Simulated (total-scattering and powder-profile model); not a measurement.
# Preferred orientation in the powder pattern of BaCaBO₃F

BaCaBO₃F (space group P1, No. 1), a = 4.489 Å, b = 8.902 Å, c = 9.120 Å, α = 61.1°, β = 89.9° and γ = 89.3° (computed by DFT). The lines were simulated for X-rays of 0.6887 Å, once for crystallites that point in all directions alike and once for a sample with a preferred orientation. Lines that stand closer than their width are drawn as one, and each pattern is scaled to its own strongest.

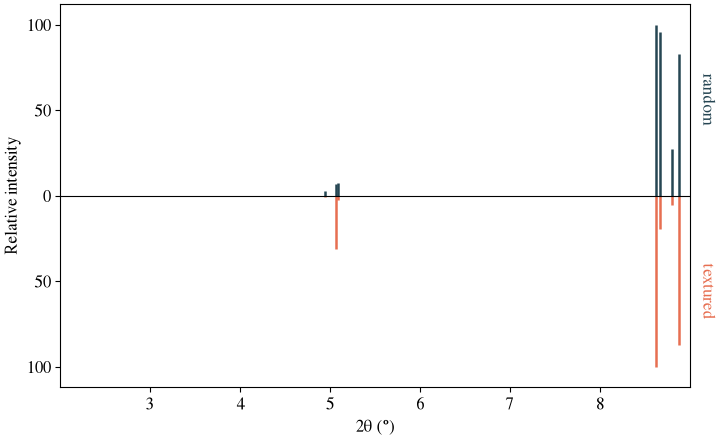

The clearest sign is the peak at 8.7°, (012): 95 % of the strongest in the random powder, 19 % in the textured one. The texture follows the March–Dollase function with parameter 0.5, under 1: crystallites lie mostly with (010) planes parallel to the sample's surface, as plates do, and reflections of planes near to them gain. All lines stay in place. Only the intensities mislead, for instance when they are used to find atomic positions or phase fractions. Whether BaCaBO₃F takes this structure at room conditions isn't tested here.
